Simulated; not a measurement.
# Atoms in NbCrP

NbCrP, orthorhombic, space group Pnma (No. 62), a = 6.174 Å, b = 3.505 Å and c = 7.305 Å. This is the relaxed structure, by PBEsol.

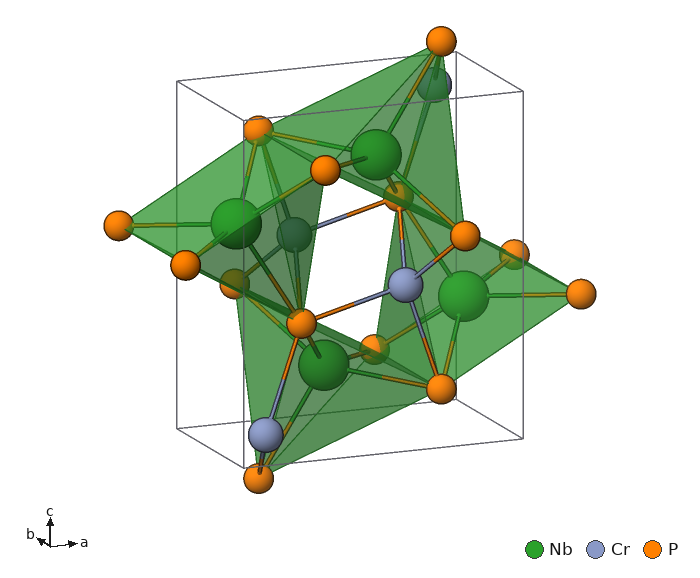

The Nb atoms sit inside the shaded polyhedra. The frame is the conventional cell. Atoms beyond the cell are drawn where they complete the neighbours of those inside.

Each Nb has five P neighbours, 2.57–2.66 Å away, at the corners of a square pyramid. Each Cr has four P neighbours, 2.31–2.40 Å away. The NbP₅ square pyramids share edges and corners with one another. Each P is bound to four Cr and five Nb. Taken together, the bonds run through the whole crystal in three dimensions.

With 4 formula units in a cell of 158.1 Å³ the density is 7.39 g/cm³.

Cost of the run (cell relaxation, PBEsol, spin-polarised, NbCrP, 12 atoms, k-mesh 6×8×4, cutoff 420 eV): 61 s of wall time on 8 threads of AMD EPYC 9R45 (Zen 5), shared host.
